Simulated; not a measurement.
# Real and imaginary parts of ε for Cs₂AgBiBr₆

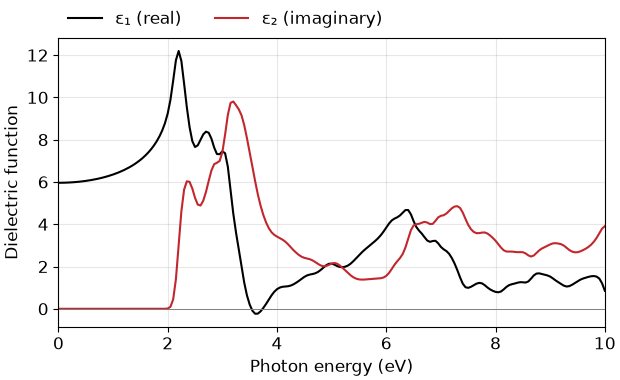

Cs₂AgBiBr₆ in the cubic space group Fm3̄m; a = 11.232 Å. The response was computed with LDA, from independent transitions between the bands, on a mesh of 4 × 4 × 4 k-points, with Gaussian lines of 0.17 eV full width.

With the ions held still, the dielectric constant at zero frequency is 5.96; its root, 2.44, is the refractive index between the lattice vibrations and the gap. ε₂ is largest at 3.2 eV, where it reaches 9.81, with further clear peaks at 2.4 and 7.3 eV. ε₁ dips below zero between 3.5 and 3.7 eV. The smallest vertical gap on the mesh is 2.33 eV.

Weak waves in the curves can still stem from the k-mesh. Excitons are missing, so measured absorption is stronger near its onset. Local fields are left out too. The smallest gap of all, 1.10 eV on the mesh, is indirect; the weak absorption that sets in there needs phonons and is missing here. Two errors of the gap work against each other: LDA as a rule makes it too small, and leaving out spin–orbit coupling, which is sizeable for Bi, as a rule makes it too large.

Run time: 39 s on 4 threads of Intel Xeon Platinum 8488C (Sapphire Rapids), shared host (SCF and optical response, LDA, Cs2AgBiBr6, 10 atoms, k-mesh 4×4×4, cutoff 420 eV, dense mesh 4×4×4).
